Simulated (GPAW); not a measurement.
# The band structure of C

Diamond (C) in the cubic space group Fd3̄m, with a = 3.567 Å. The bands below were computed with LDA in GPAW (a plane-wave cutoff of 600 eV). Dots are the computed points. Zero is the top of the valence band.

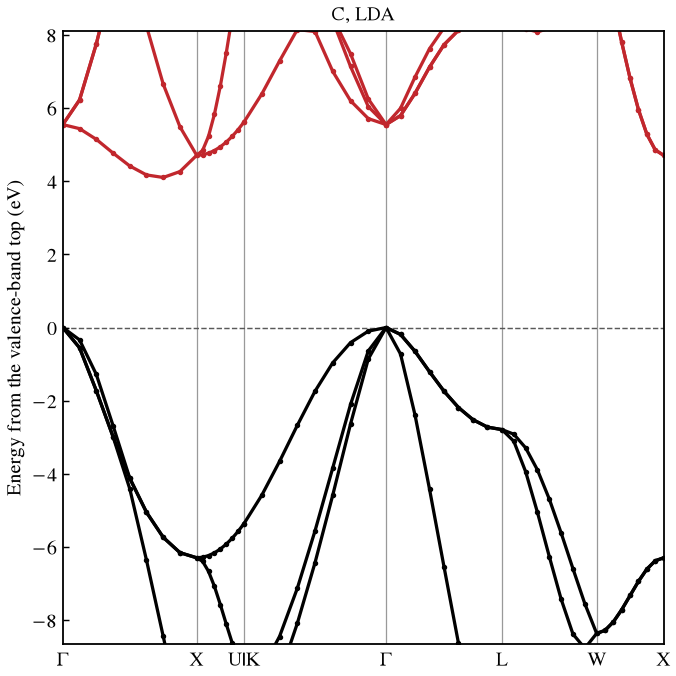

On the lines shown, the highest filled state is at Γ, the lowest empty one between X and Γ (about 25 % of the way from X). That makes an indirect gap of 4.10 eV. Vertical transitions start at 5.55 eV, at Γ. LDA as a rule gives too small a gap, so the measured one is probably larger.

Wall times in the study that this comes from, which may hold more runs than are used here (GPAW, LDA, C, 2 atoms, cutoff 600 eV), all on 4 MPI ranks of Arm Neoverse V1, shared host:

| run | k-mesh | wall time |
| --- | --- | --- |
| SCF | 12×12×12 | 4.3 s |
| bands | – | 3.6 s |

Each time is that of one step. Some steps read the files of earlier runs, which need not all be listed here.
